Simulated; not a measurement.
**CH$_{4}$NSi (charge +1): single-point calculation**

The run: single-point calculation of CH$_{4}$NSi, charge +1. Method and program: RKS PBE0-D4/def2-TZVPP.

The geometry is a minimum found at another level. The geometry comes from this level: PBE0-D4/def2-TZVP.

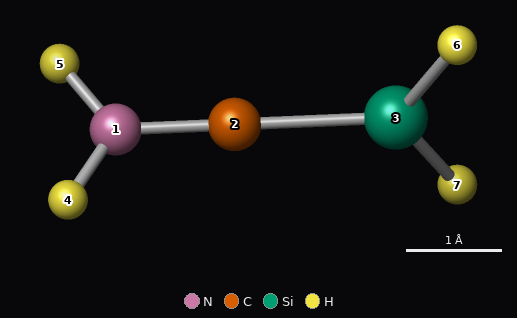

The structure (ball-and-stick view, seen at an oblique angle; atoms are numbered from 1 in the order of the input). Bond lengths as drawn: C–N 1.25 Å, C–Si 1.70 Å, H–N 1.02 Å and H–Si 1.47 Å.

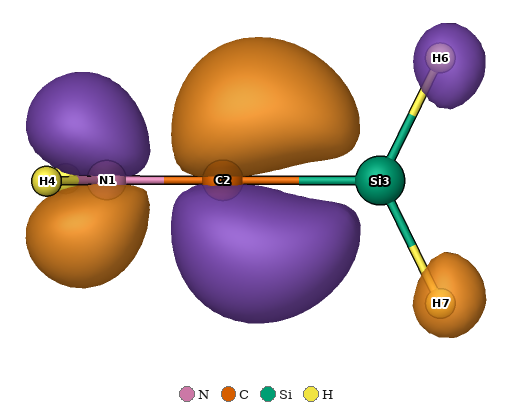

One frontier orbital at ±0.15 Å⁻³ᐟ² (orange and purple are the two phases), seen face on. The LUMO, at −7.81 eV. Its weight (Hirshfeld) is mainly on C2 (45 %), N1 (25 %) and Si3 (20 %); π-antibonding (π*) across C2–N1.

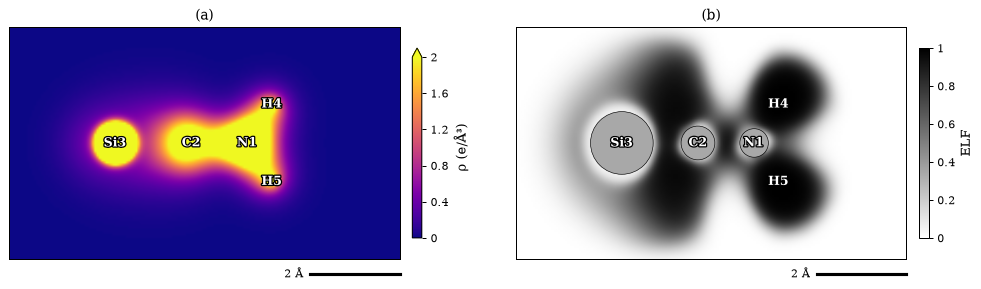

(a) total electron density; (b) electron localisation function on the plane of atoms C2, N1 and H5. Grey discs, where drawn, cover atomic cores. Atoms in the plane: N, C, Si and H. N–H (1.02 Å): ρ is about 3 e/Å³ halfway, with its minimum of 2.3 e/Å³ about 0.8 Å from N; the ELF climbs to about 1 towards the hydrogen, as it does in any bond to H; a covalent bond by its length.

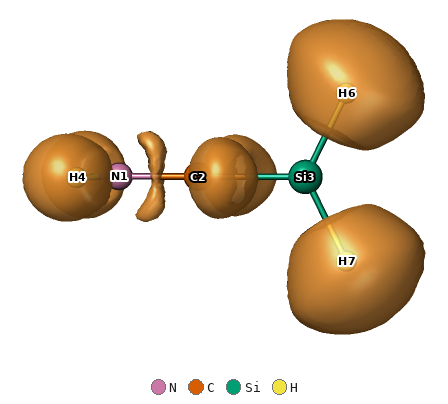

Isosurface of the ELF at 0.85 (orange), seen face on. Core shells and regions of very low density are left out. The ELF exceeds this value in one region between bonded C–N atoms (shared pairs), one region between bonded C–Si atoms (shared pairs) and four regions around hydrogen nuclei. Values along some short contacts: C–N (1.25 Å): the ELF peaks at about 0.90 between the atoms; a double or triple bond.

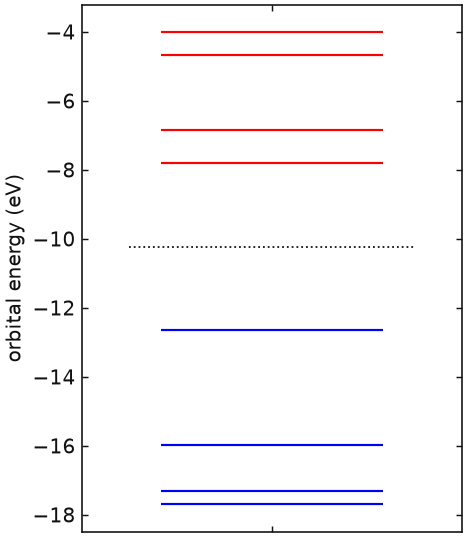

Orbital energies near the frontier; the dotted line parts filled from empty levels, and levels within 0.02 eV of each other stand side by side. Highest filled −12.64 eV, lowest empty −7.81 eV, 4.83 eV apart.

These pictures come from the run below.

**Input**
```yaml
crystal:
  periodic: [false, false, false]
  atoms:
    - {symbol: N, position_ang: [-1.138650, -0.206991, -0.912744]}
    - {symbol: C, position_ang: [-0.169987, -0.031205, -0.136445]}
    - {symbol: Si, position_ang: [1.142826, 0.207601, 0.915991]}
    - {symbol: H, position_ang: [-1.779383, -0.997338, -0.816249]}
    - {symbol: H, position_ang: [-1.341784, 0.430310, -1.685453]}
    - {symbol: H, position_ang: [0.876566, 1.016870, 2.110753]}
    - {symbol: H, position_ang: [2.410413, -0.419247, 0.524148]}
basis:
  gaussian: {orbitals: def2-TZVPP}
total_charge: 1
hamiltonian: {xc: pbe0, dispersion: d4}
output: {orbitals: {seedname: orbitals}}
```

Command:
```bash
dft run in.yaml --threads 2 --pin off --events-out ev --progress --plain --max-ram 4352MiB
```

**Log**
```
Functional definition: PBE0
  name "PBE0"
  cite "Adamo & Barone, J. Chem. Phys. 110, 6158 (1999) doi:10.1063/1.478522"
  cite "Perdew, Burke & Ernzerhof, Phys. Rev. Lett. 77, 3865 (1996) doi:10.1103/PhysRevLett.77.3865"
  parent pbe
  parameter a = 0.25
  parameter kappa = 0.804
  parameter beta = 0.06672455060314922
  exchange = (1 - a)*pbe_x(kappa = kappa, mu = beta*pi^2/3) + a*exact_x
  correlation = pbe_c(beta = beta)
862 factors; their error is unknown
mean field evaluation 1: about -10439.5641 eV, gradient 8.2e1 eV
mean field evaluation 2: about -10404.4303 eV, gradient 1.3e2 eV
mean field evaluation 4: about -10454.7429 eV, gradient 7.8e0 eV
mean field evaluation 8: about -10454.9247 eV, gradient 1.7e-1 eV
mean field -10454.94805465 eV, -384.2122543900 hartree, gradient 7.1e-5 eV, S^2 0.000000; 0 other end points of the search recorded, 0 dependent functions left out
reference -10454.94808379 eV, -384.2122554610 hartree; 15, 15 occupied and 145, 145 virtual orbitals, 862 factors
Total energy: -10455.02334514 eV, -384.2150212646 hartree
```

**Key numbers**

| quantity | value |
| --- | --- |
| outcome | converged |
| total energy | −10455.0233 eV |
| mean-field energy | −10454.9481 eV |
| dispersion energy | −0.0753 eV |
| SCF solution under orbital rotations | stable |
| HOMO | −12.64 eV |
| LUMO | −7.81 eV |
| hardware | 2 threads of Arm Neoverse V1, 23 GiB of memory available, shared host |
| wall time | 1.7 s (CPU time 3.2 s) |
| peak memory | 0.26 GiB |
